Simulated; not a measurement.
**S_i (6-fold void) in PdSO4 (C2/c), charge +4**

How does the lattice of PdSO4 (C2/c) respond to S_i (6-fold void) at charge +4, and which states lie at the filling edge? The model is a cell of 48 host atoms with 1 S put in.

Program: an electronic-structure code. Level of theory: plane-wave PAW DFT, PBEsol; relaxation and single points of a defect supercell at fixed charge in a uniform background. Results are calculated unless marked as measured.

### 1. Set-up

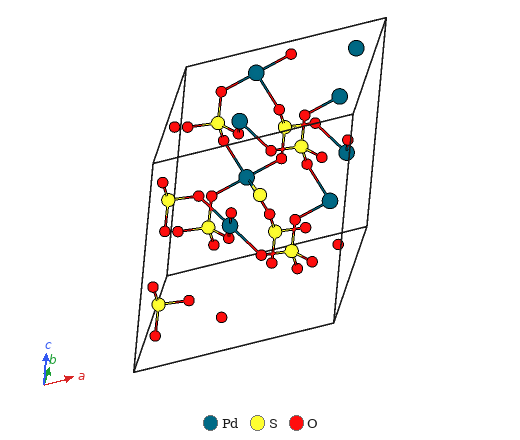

The starting structure, seen slightly off an axis (palladium blue, sulfur yellow, oxygen red). Bonds to atoms that aren't drawn are left out. Some periodic images of atoms are drawn too.

The cell holds 49 atoms: 8 Pd, 9 S and 32 O. Its edges and angles: a = 9.912 Å, b = 9.492 Å, c = 9.694 Å, α = 62.2°, β = 72.0°, γ = 59.9°. It derives from PdSO4 (space group C2/c). Nearest the centre at fractional (0.115, 0.696, 0.779): S49 at 0.00 Å, O26 at 2.41 Å, O46 at 2.42 Å, Pd6 at 2.42 Å, O32 at 2.46 Å, O28 at 2.62 Å, O38 at 2.66 Å, Pd2 at 2.76 Å. The cell carries charge +4.

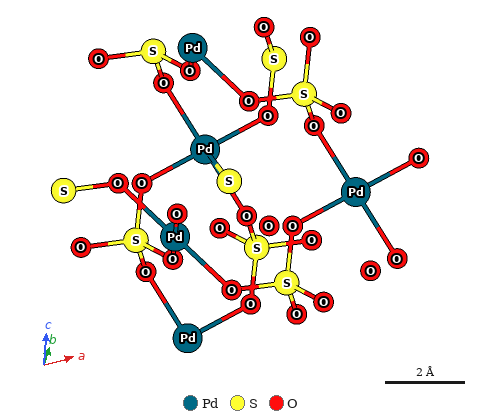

The atoms within 5 Å of the centre. Bonds to atoms that aren't drawn are left out.

Screening for the image-charge correction: ε∞ = principal values (3.79, 4.21, 4.89), ε0 = principal values (5.30, 5.72, 6.73), computed on the host (DFPT, PBEsol).

The cell's shortest repeat is 9.5 Å.

### 2. Geometry, PBEsol

Each atom starts 0.08 Å or so off its site in a random direction. Forces are taken at the zone centre alone. The cell holds 4 electrons fewer than the neutral one, with a uniform background that keeps it neutral on the whole.

Input file qp4.relax/input.yaml:

```yaml
crystal:
  lattice:
    - [-1.43265461, 6.35750543, 7.46829823]
    - [5.88600386, 0.0, 7.44684418]
    - [7.31865847, 6.35750543, -0.02145405]
  atoms:
    - { symbol: Pd, position: [0.0, 0.5, 0.25] }
    - { symbol: Pd, position: [0.0, 0.5, 0.75] }
    - { symbol: Pd, position: [0.5, 0.0, 0.25] }
    - { symbol: Pd, position: [0.5, 0.0, 0.75] }
    - { symbol: Pd, position: [0.0, 0.0, 0.25] }
    - { symbol: Pd, position: [0.0, 0.0, 0.75] }
    - { symbol: Pd, position: [0.5, 0.5, 0.25] }
    - { symbol: Pd, position: [0.5, 0.5, 0.75] }
    - { symbol: S, position: [0.16102937, 0.08897063, 0.41102937] }
    - { symbol: S, position: [0.16102937, 0.08897063, 0.91102937] }
    - { symbol: S, position: [0.66102937, 0.58897063, 0.41102937] }
    - { symbol: S, position: [0.66102937, 0.58897063, 0.91102937] }
    - { symbol: S, position: [0.33897063, 0.41102937, 0.08897063] }
    - { symbol: S, position: [0.33897063, 0.41102937, 0.58897063] }
    - { symbol: S, position: [0.83897063, 0.91102937, 0.08897063] }
    - { symbol: S, position: [0.83897063, 0.91102937, 0.58897063] }
    - { symbol: O, position: [0.16400047, 0.04559037, 0.28009983] }
    - { symbol: O, position: [0.16400047, 0.04559037, 0.78009983] }
    - { symbol: O, position: [0.66400047, 0.54559037, 0.28009983] }
    - { symbol: O, position: [0.66400047, 0.54559037, 0.78009983] }
    - { symbol: O, position: [0.03009983, 0.26030933, 0.41400047] }
    - { symbol: O, position: [0.03009983, 0.26030933, 0.91400047] }
    - { symbol: O, position: [0.53009983, 0.76030933, 0.41400047] }
    - { symbol: O, position: [0.53009983, 0.76030933, 0.91400047] }
    - { symbol: O, position: [0.33599953, 0.45440963, 0.21990017] }
    - { symbol: O, position: [0.33599953, 0.45440963, 0.71990017] }
    - { symbol: O, position: [0.83599953, 0.95440963, 0.21990017] }
    - { symbol: O, position: [0.83599953, 0.95440963, 0.71990017] }
    - { symbol: O, position: [0.46990017, 0.23969067, 0.08599953] }
    - { symbol: O, position: [0.46990017, 0.23969067, 0.58599953] }
    - { symbol: O, position: [0.96990017, 0.73969067, 0.08599953] }
    - { symbol: O, position: [0.96990017, 0.73969067, 0.58599953] }
    - { symbol: O, position: [0.18620793, 0.40469606, 0.10867269] }
    - { symbol: O, position: [0.18620793, 0.40469606, 0.60867269] }
    - { symbol: O, position: [0.68620793, 0.90469606, 0.10867269] }
    - { symbol: O, position: [0.68620793, 0.90469606, 0.60867269] }
    - { symbol: O, position: [0.35867269, 0.55042332, 0.43620793] }
    - { symbol: O, position: [0.35867269, 0.55042332, 0.93620793] }
    - { symbol: O, position: [0.85867269, 0.05042332, 0.43620793] }
    - { symbol: O, position: [0.85867269, 0.05042332, 0.93620793] }
    - { symbol: O, position: [0.31379207, 0.09530394, 0.39132731] }
    - { symbol: O, position: [0.31379207, 0.09530394, 0.89132731] }
    - { symbol: O, position: [0.81379207, 0.59530394, 0.39132731] }
    - { symbol: O, position: [0.81379207, 0.59530394, 0.89132731] }
    - { symbol: O, position: [0.14132731, 0.94957668, 0.06379207] }
    - { symbol: O, position: [0.14132731, 0.94957668, 0.56379207] }
    - { symbol: O, position: [0.64132731, 0.44957668, 0.06379207] }
    - { symbol: O, position: [0.64132731, 0.44957668, 0.56379207] }
  supercell: [1, 1, 1]
  defects:
    - { interstitial: { symbol: S, position: [0.114707, 0.695658, 0.778911] } }
total_charge: 4
basis:
  ecutwfc: 420
  xc_grid: 2
hamiltonian:
  xc: pbesol
kpoints:
  mp_grid: { grid: [1, 1, 1] }
scf:
  occupations: { method: fixed }
  max_iter: 100
output:
  forces: true
  charged_corrections:
    epsilon: [[4.13, 0.0, -0.51], [0.0, 4.21, 0.0], [-0.51, 0.0, 4.55]]
    static_epsilon: [[5.72, 0.0, -0.65], [0.0, 5.72, 0.0], [-0.65, 0.0, 6.31]]
relax:
  f_tol: 0.02
  max_steps: 80
  random_displacement: { amplitude: 0.08, seed: 2260 }
checkpoint:
  write: "../qp4.relax.run"
  compress: false
  write_wavefunctions: true
  write_every: 100000
```

On the command line:

```bash
> dft run input.yaml --threads 4 --pin off --max-ram 6594MiB --backend cpu --events-out ev --progress --plain --runs-dir out
```

Numbers of over 12 decimals in the logs are rounded to 6 here.

Output:

```text
[... repeated set-up lines and file paths are left out, and long positions are rounded to six places ...]
Engine: dft, x86_64-unknown-linux-gnu
Pseudopotentials: kind: paw
Pseudopotential: Pd, paw, valence charge 18, recommended cutoff 420 eV (normal), Pd.paw
Pseudopotential: S, paw, valence charge 6, recommended cutoff 420 eV (normal), S.paw
Pseudopotential: O, paw, valence charge 6, recommended cutoff 420 eV (normal), O.paw
Functional definition: PBEsol
  exchange = pbesol_x
  correlation = pbesol_c
Crystal: 49 atoms, lattice volume = 694.585 Å³
Basis set: ecut = 420 eV, 13597 PW (Γ), exchange–correlation on 144×128×144 points (8 copies of the dense FFT grid, shifted against one another)
Bands: 242, of which v1, the nominal top of the filled ones, is band 193 counted from 1 (192 counted from 0)
Symmetry: 1 space group operations
k-points: 1
Non-local potential: Pd, projectors of the file, l = 0: 2, l = 1: 2, l = 2: 2, l = 3: 1
Non-local potential: S, projectors of the file, l = 0: 2, l = 1: 2, l = 2: 2
Non-local potential: O, projectors of the file, l = 0: 2, l = 1: 2, l = 2: 1
PAW form: soft (Blöchl's): semilocal exchange-correlation on the pseudo side does not see the compensation charge
PAW frozen core: Pd, regenerated for the run's functional, and the local potential with it (the file was generated under x = pbe(κ = 0.804, μ = 0.219515), c = pbe(β = 0.066725))
PAW frozen core: S, regenerated for the run's functional, and the local potential with it (the file was generated under x = pbe(κ = 0.804, μ = 0.219515), c = pbe(β = 0.066725))
PAW frozen core: O, regenerated for the run's functional, and the local potential with it (the file was generated under x = pbe(κ = 0.804, μ = 0.219515), c = pbe(β = 0.066725))
PAW one-centre angular grid: Pd, 590 points (default); XC on 64 Gauss nodes
PAW one-centre angular grid: S, 110 points (default); XC on 64 Gauss nodes
PAW one-centre angular grid: O, 110 points (default); XC on 64 Gauss nodes
Initial density: superposition of atomic densities (neutral atoms scaled as one to the charged cell's electrons: chi_scale 0, normalization atom), corrected by the library's trained network
Initial wavefunctions: pseudopotential atomic-orbital guess
Functional: x = pbesol(κ = 0.804, μ = 0.123457), c = pbesol(β = 0.046)
SCF iter   1: F=—  HF=-81149.411005 eV  |F-HF|=—  |Δ(HF+E_count)|=         —  Δρ=4.63e-2  dr2=3.33e1  ethr=1.77e-3  ⟨swp⟩=4.0  Hψ=883  notcnv=0  defer=42
preconditioner: auto → Resta (q_TF=auto, 2.474 Å⁻¹)  ε∞=4.4  [insulator: Δε(μ)=0.726 eV  Ē_g=13.758 eV  n_scr=170 (ndim 8)  ℏωp=25.3 eV  f_vac=0.224  ε∞_Penn≈4.4]
SCF iter   2: F=—  HF=-81152.392372 eV  |F-HF|=—  |Δ(HF+E_count)|=    2.98e0  Δρ=7.28e-2  dr2=1.02e2  ethr=1.77e-3  ⟨swp⟩=3.0  Hψ=450  notcnv=0  defer=47  recentre
SCF iter   3: F=—  HF=-81146.239465 eV  |F-HF|=—  |Δ(HF+E_count)|=    6.15e0  Δρ=2.72e-2  dr2=1.20e1  ethr=1.77e-3  ⟨swp⟩=3.0  Hψ=450  notcnv=0  defer=45
SCF iter   4: F=—  HF=-81145.574669 eV  |F-HF|=—  |Δ(HF+E_count)|=   6.65e-1  Δρ=2.73e-2  dr2=1.28e1  ethr=1.77e-3  ⟨swp⟩=2.0  Hψ=260  notcnv=0  defer=47
SCF iter   5: F=—  HF=-81145.387563 eV  |F-HF|=—  |Δ(HF+E_count)|=   1.87e-1  Δρ=1.40e-2  dr2=1.95e0  ethr=1.77e-3  ⟨swp⟩=2.0  Hψ=209  notcnv=0  defer=47
SCF iter   6: F=—  HF=-81145.336987 eV  |F-HF|=—  |Δ(HF+E_count)|=   5.06e-2  Δρ=1.22e-2  dr2=3.11e0  ethr=5.04e-4  ⟨swp⟩=2.0  Hψ=223  notcnv=0  defer=47
SCF iter   7: F=—  HF=-81145.243181 eV  |F-HF|=—  |Δ(HF+E_count)|=   9.38e-2  Δρ=8.90e-3  dr2=8.46e-1  ethr=5.04e-4  ⟨swp⟩=2.0  Hψ=259  notcnv=0  defer=45
SCF iter   8: F=—  HF=-81145.250087 eV  |F-HF|=—  |Δ(HF+E_count)|=   6.91e-3  Δρ=9.50e-3  dr2=1.53e0  ethr=2.19e-4  ⟨swp⟩=2.0  Hψ=207  notcnv=0  defer=47
SCF iter   9: F=—  HF=-81145.179093 eV  |F-HF|=—  |Δ(HF+E_count)|=   7.10e-2  Δρ=3.66e-3  dr2=1.57e-1  ethr=2.19e-4  ⟨swp⟩=2.0  Hψ=199  notcnv=0  defer=47
SCF iter  10: F=—  HF=-81145.189862 eV  |F-HF|=—  |Δ(HF+E_count)|=   1.08e-2  Δρ=7.91e-3  dr2=6.26e-1  ethr=4.08e-5  ⟨swp⟩=2.0  Hψ=320  notcnv=0  defer=47  recentre
SCF iter  11: F=—  HF=-81145.170853 eV  |F-HF|=—  |Δ(HF+E_count)|=   1.90e-2  Δρ=4.06e-3  dr2=1.42e-1  ethr=4.08e-5  ⟨swp⟩=2.0  Hψ=260  notcnv=0  defer=47
SCF iter  12: F=—  HF=-81145.171014 eV  |F-HF|=—  |Δ(HF+E_count)|=   1.60e-4  Δρ=2.75e-3  dr2=1.19e-1  ethr=3.67e-5  ⟨swp⟩=1.0  Hψ=198  notcnv=0  defer=45
SCF iter  13: F=—  HF=-81145.168765 eV  |F-HF|=—  |Δ(HF+E_count)|=   2.25e-3  Δρ=2.14e-3  dr2=6.87e-2  ethr=3.07e-5  ⟨swp⟩=1.0  Hψ=198  notcnv=0  defer=44
SCF iter  14: F=—  HF=-81145.166597 eV  |F-HF|=—  |Δ(HF+E_count)|=   2.17e-3  Δρ=8.12e-4  dr2=7.81e-3  ethr=1.78e-5  ⟨swp⟩=1.0  Hψ=198  notcnv=0  defer=44
SCF iter  15: F=—  HF=-81145.170132 eV  |F-HF|=—  |Δ(HF+E_count)|=   3.53e-3  Δρ=1.57e-2  dr2=3.02e0  ethr=2.02e-6  ⟨swp⟩=2.0  Hψ=327  notcnv=0  defer=44
SCF iter  16: F=—  HF=-81145.166075 eV  |F-HF|=—  |Δ(HF+E_count)|=   4.06e-3  Δρ=8.98e-4  dr2=9.68e-3  ethr=2.02e-6  ⟨swp⟩=1.0  Hψ=242  notcnv=0  defer=44
SCF iter  17: F=—  HF=-81145.166271 eV  |F-HF|=—  |Δ(HF+E_count)|=   1.96e-4  Δρ=9.20e-4  dr2=1.24e-2  ethr=2.02e-6  ⟨swp⟩=1.0  Hψ=198  notcnv=0  defer=44
SCF iter  18: F=—  HF=-81145.166307 eV  |F-HF|=—  |Δ(HF+E_count)|=   3.61e-5  Δρ=9.90e-4  dr2=9.61e-3  ethr=2.02e-6  ⟨swp⟩=1.0  Hψ=198  notcnv=0  defer=44
SCF iter  19: F=—  HF=-81145.166177 eV  |F-HF|=—  |Δ(HF+E_count)|=   1.30e-4  Δρ=7.33e-4  dr2=7.46e-3  ethr=2.02e-6  ⟨swp⟩=1.0  Hψ=198  notcnv=0  defer=44
SCF iter  20: F=—  HF=-81145.166074 eV  |F-HF|=—  |Δ(HF+E_count)|=   1.03e-4  Δρ=7.06e-4  dr2=5.96e-3  ethr=1.93e-6  ⟨swp⟩=1.0  Hψ=198  notcnv=0  defer=44
SCF iter  21: F=—  HF=-81145.166056 eV  |F-HF|=—  |Δ(HF+E_count)|=   1.80e-5  Δρ=6.10e-4  dr2=4.68e-3  ethr=1.54e-6  ⟨swp⟩=1.0  Hψ=198  notcnv=0  defer=44
SCF iter  22: F=—  HF=-81145.165887 eV  |F-HF|=—  |Δ(HF+E_count)|=   1.69e-4  Δρ=4.30e-4  dr2=2.57e-3  ethr=1.21e-6  ⟨swp⟩=1.0  Hψ=198  notcnv=0  defer=44
SCF iter  23: F=—  HF=-81145.165885 eV  |F-HF|=—  |Δ(HF+E_count)|=   2.41e-6  Δρ=2.50e-4  dr2=7.18e-4  ethr=6.65e-7  ⟨swp⟩=1.0  Hψ=198  notcnv=0  defer=44
SCF iter  24: F=—  HF=-81145.165831 eV  |F-HF|=—  |Δ(HF+E_count)|=   5.34e-5  Δρ=7.68e-4  dr2=4.67e-3  ethr=1.86e-7  ⟨swp⟩=2.0  Hψ=199  notcnv=0  defer=44  recentre
SCF iter  25: F=—  HF=-81145.165952 eV  |F-HF|=—  |Δ(HF+E_count)|=   1.20e-4  Δρ=5.34e-3  dr2=2.94e-1  ethr=1.86e-7  ⟨swp⟩=1.0  Hψ=198  notcnv=0  defer=44
SCF iter  26: F=—  HF=-81145.165881 eV  |F-HF|=—  |Δ(HF+E_count)|=   7.03e-5  Δρ=4.43e-4  dr2=2.29e-3  ethr=1.86e-7  ⟨swp⟩=2.0  Hψ=199  notcnv=0  defer=44
[...]
relax step   4: F+E_penalty+E_count = -81149.97985193 eV  Δ(F+E_penalty+E_count) = -2.406e-1 eV  max|allowed force component| = 7.544e-1 eV/Å  Δτ_max = 0.2000 Å  (14 SCF iters, dr2 threshold 1.00e-4 eV, accepted)
relax step   5: F+E_penalty+E_count = -81150.07598473 eV  Δ(F+E_penalty+E_count) = -9.613e-2 eV  max|allowed force component| = 3.364e-1 eV/Å  Δτ_max = 0.1086 Å  (13 SCF iters, dr2 threshold 4.79e-5 eV, accepted)
relax step   6: F+E_penalty+E_count = -81150.12242768 eV  Δ(F+E_penalty+E_count) = -4.644e-2 eV  max|allowed force component| = 2.897e-1 eV/Å  Δτ_max = 0.1800 Å  (13 SCF iters, dr2 threshold 2.25e-5 eV, accepted)
relax step   7: F+E_penalty+E_count = -81150.11767893 eV  Δ(F+E_penalty+E_count) = +4.749e-3 eV  max|allowed force component| = 1.560e-1 eV/Å  Δτ_max = 0.2000 Å  (16 SCF iters, dr2 threshold 1.67e-5 eV, rejected (line search))
relax step   8: F+E_penalty+E_count = -81150.15185889 eV  Δ(F+E_penalty+E_count) = -2.943e-2 eV  max|allowed force component| = 2.017e-1 eV/Å  Δτ_max = 0.0657 Å  (19 SCF iters, accepted)
relax step   9: F+E_penalty+E_count = -81150.04944329 eV  Δ(F+E_penalty+E_count) = +1.024e-1 eV  max|allowed force component| = 7.436e-1 eV/Å  Δτ_max = 0.1000 Å  (18 SCF iters, dr2 threshold 1.97e-5 eV, rejected (line search))
relax step  10: F+E_penalty+E_count = -81150.16430218 eV  Δ(F+E_penalty+E_count) = -1.244e-2 eV  max|allowed force component| = 3.908e-2 eV/Å  Δτ_max = 0.0394 Å  (19 SCF iters, accepted)
SCF iter   1: F=—  HF=-81150.167316 eV  |F-HF|=—  |Δ(HF+E_count)|=         —  Δρ=2.14e-3  dr2=8.20e-3  ethr=2.25e-5  ⟨swp⟩=5.0  Hψ=494  notcnv=0  defer=47
SCF iter   2: F=—  HF=-81150.166958 eV  |F-HF|=—  |Δ(HF+E_count)|=   3.57e-4  Δρ=1.63e-3  dr2=2.09e-2  ethr=2.12e-6  ⟨swp⟩=2.0  Hψ=375  notcnv=0  defer=47
SCF iter   3: F=—  HF=-81150.168869 eV  |F-HF|=—  |Δ(HF+E_count)|=   1.91e-3  Δρ=2.16e-3  dr2=6.33e-2  ethr=2.12e-6  ⟨swp⟩=2.0  Hψ=329  notcnv=0  defer=47  recentre
SCF iter   4: F=—  HF=-81150.166155 eV  |F-HF|=—  |Δ(HF+E_count)|=   2.71e-3  Δρ=8.60e-4  dr2=1.10e-3  ethr=2.12e-6  ⟨swp⟩=2.0  Hψ=329  notcnv=0  defer=46
SCF iter   5: F=—  HF=-81150.166042 eV  |F-HF|=—  |Δ(HF+E_count)|=   1.13e-4  Δρ=4.43e-4  dr2=3.02e-4  ethr=2.85e-7  ⟨swp⟩=2.0  Hψ=199  notcnv=0  defer=44
SCF iter   6: F=—  HF=-81150.166065 eV  |F-HF|=—  |Δ(HF+E_count)|=   2.29e-5  Δρ=1.28e-4  dr2=7.55e-5  ethr=7.82e-8  ⟨swp⟩=2.0  Hψ=377  notcnv=0  defer=44
SCF iter   7: F=—  HF=-81150.165304 eV  |F-HF|=—  |Δ(HF+E_count)|=   7.61e-4  Δρ=9.99e-5  dr2=9.27e-5  ethr=1.96e-8  ⟨swp⟩=2.0  Hψ=217  notcnv=0  defer=44
SCF iter   8: F=—  HF=-81150.165300 eV  |F-HF|=—  |Δ(HF+E_count)|=   3.62e-6  Δρ=4.22e-5  dr2=1.37e-5  ethr=1.96e-8  ⟨swp⟩=2.0  Hψ=206  notcnv=0  defer=44
SCF iter   9: F=—  HF=-81150.165300 eV  |F-HF|=—  |Δ(HF+E_count)|=   2.41e-7  Δρ=2.27e-5  dr2=2.76e-6  ethr=3.56e-9  ⟨swp⟩=2.0  Hψ=310  notcnv=0  defer=44
SCF iter  10: F=—  HF=-81150.165301 eV  |F-HF|=—  |Δ(HF+E_count)|=   3.36e-7  Δρ=1.08e-5  dr2=6.99e-7  ethr=7.16e-10  ⟨swp⟩=2.0  Hψ=313  notcnv=0  defer=44
SCF iter  11: F=—  HF=-81150.165301 eV  |F-HF|=—  |Δ(HF+E_count)|=   2.96e-7  Δρ=7.87e-6  dr2=5.51e-7  ethr=1.81e-10  ⟨swp⟩=2.0  Hψ=317  notcnv=0  defer=44
SCF iter  12: F=—  HF=-81150.165301 eV  |F-HF|=—  |Δ(HF+E_count)|=   5.40e-8  Δρ=9.06e-6  dr2=1.14e-6  ethr=1.43e-10  ⟨swp⟩=2.0  Hψ=324  notcnv=0  defer=44
SCF iter  13: F=-81150.165301 eV  HF=-81150.165301 eV  |F-HF|=8.08e-9  |Δ(HF+E_count)|=   5.03e-9  Δρ=2.13e-6  dr2=5.10e-8  ethr=2.59e-11  ⟨swp⟩=3.0  Hψ=763  notcnv=0
SCF 11 converged in 13 iterations: F = -81150.165301 eV  dr2 = 5.10e-8
relax step  11: F+E_penalty+E_count = -81150.16530086 eV  Δ(F+E_penalty+E_count) = -9.987e-4 eV  max|allowed force component| = 1.735e-2 eV/Å  Δτ_max = 0.0136 Å  (13 SCF iters, accepted)
NSCF: frozen V_eff on 1 k-points
the band table was solved once a step of the walk had ended and its energy, with any forces and stress, was formed, with the checks that follow a solve (1115 applications of the Hamiltonian). They found nothing against the state; [...]
SCF converged after 13 iterations
Free energy (F): -81150.165301 eV
Harris-Foulkes:  -81150.165301 eV  (|F-HF|=8.08e-9)
Internal energy: -81150.165301 eV  (E = F + TS)
E sigma→0 (E₀):  -81150.165301 eV
Fermi energy:    4.870589 eV
--- Per-component energies (eV) ---
  E_band       = -4337.137698
  E_kinetic    = 10659.759156
  E_local      = -43553.144568  (includes V_loc(G=0)·N_el)
  E_nonlocal   = 3541.051712
  E_hartree    = 17108.798152
  E_xc         = -4476.472893
  E_vxc        = -5387.516155  (∫ρ·V_xc dr)
  E_paw        = -39606.893407  (= ΣΔE_a)
  E_vpaw       = -3814.969643  (= ΣTr[D̂ρ^β])
  E_aug_tail   = 0.079319  (compensation charges beyond the density's cutoff)
  E_ewald      = -24827.449723
  E_core_change = 4.106950  (= ΣΔE_core)
  E_smearing   = -0.000000  (= −TS)
  E_closure    = -0.000000  (closes the sum)
  E_deformation_potential = 46.663870  (in the stress; not in F)
  Σ components = -81150.165301   (vs F -81150.165301, Δ=0.00e0)
--- Forces (eV/Å), atoms counted from 1 ---
  atom   1  Pd     0.00276028     0.00759728    -0.00484002
  atom   2  Pd    -0.00334094    -0.00348916     0.00576433
  [... 3 atoms left out ...]
  atom   6  Pd     0.00239619    -0.00899709    -0.01293445
  [... 9 atoms left out ...]
  atom  16  S      0.00116235     0.00612053     0.00083662
  [... 9 atoms left out ...]
  atom  26  O     -0.00499894     0.00116973     0.00425434
  [... 1 atom left out ...]
  atom  28  O     -0.00636964    -0.00020090     0.00850525
  [... 2 atoms left out ...]
  atom  31  O     -0.00138327    -0.00161473    -0.00466846
  atom  32  O      0.00336329     0.00071022    -0.00822612
  [... 5 atoms left out ...]
  atom  38  O     -0.00517772     0.00816451    -0.01181714
  [... 7 atoms left out ...]
  atom  46  O     -0.00135969    -0.00750801     0.00064775
  [... 2 atoms left out ...]
  atom  49  S      0.00043287     0.00134377    -0.00188613
  max |Σ_I F_I| component: 4.38e-5 eV/Å
--- Charged-cell corrections in eV (Makov–Payne, q = +4.000 e, ε = [[5.720, 0.000, -0.650], [0.000, 5.720, 0.000], [-0.650, 0.000, 6.310]]) ---
  F (periodic)     = -81150.165301  (uncorrected; the corrections below are reported, never added to it)
  E_corr1          = +6.376849  (monopole, q²α_M/2ε̄L, of the cell on which ε is isotropic)
  F Makov-Payne    = -81143.788452  (F + E_corr1; no measured alignment; for a localised charge, not one spread in a band: unchecked)
  no potential alignment in this run, which stands beside a crystal: run the host's input off dft write-host-input, and read the two finished runs by dft place-levels (neither reads a slab, a wire or a sheet, whose cell leaves a vacuum)
--- Band table (eV) ---
  k-point 0: bands = ["-80.6224", "-80.6211", "-79.1414", "-79.1412", [... 234 left out ...] "13.3803", "13.3994", "13.5444", "13.5539"]
--- Relaxed structure (11 steps of the walk, 9 accepted, 0 SCFs on fresh bases) ---
  F+E_penalty+E_count = -81150.16530086 eV   max|allowed force component| = 1.735e-2 eV/Å
  atoms:
    - { symbol: Pd, position: [0.006390, 0.490367, 0.267443] }
    - { symbol: Pd, position: [0.001038, 0.530268, 0.757252] }
    [... 3 atoms left out ...]
    - { symbol: Pd, position: [0.006067, -0.037259, 0.752164] }
    [... 9 atoms left out ...]
    - { symbol: S, position: [0.820444, 0.929611, 0.571560] }
    [... 9 atoms left out ...]
    - { symbol: O, position: [0.361053, 0.434769, 0.729151] }
    [... 1 atom left out ...]
    - { symbol: O, position: [0.816958, 0.966681, 0.708618] }
    [... 2 atoms left out ...]
    - { symbol: O, position: [0.977868, 0.726427, 0.112259] }
    - { symbol: O, position: [0.957525, 0.758983, 0.568103] }
    [... 5 atoms left out ...]
    - { symbol: O, position: [0.363111, 0.542147, 0.935044] }
    [... 7 atoms left out ...]
    - { symbol: O, position: [0.142906, 0.934956, 0.554774] }
    [... 2 atoms left out ...]
    - { symbol: S, position: [0.093778, 0.656291, 0.844973] }
```

The job ended after 26 s (4 threads of AMD EPYC 9R45, shared host; peak memory 0.98 GiB).

(Continued in part 2 of 2.)

[Logs are printed without paths, hosts, clocks, repeated set-up lines and the standing remarks that a program may print on its own settings, such as how far it seeks lower states.]

[Hosts, paths, dates, database ids (printed as entryN), source tags and the programs' standing remarks are cut or masked in the printed files.]

[A defect's name tells the site on which it was built; relaxed atoms can leave that site.]

[For some hosts the program warned that the k-mesh of the response run may be too coarse for force constants and the static dielectric constant; such warnings are not shown here.]
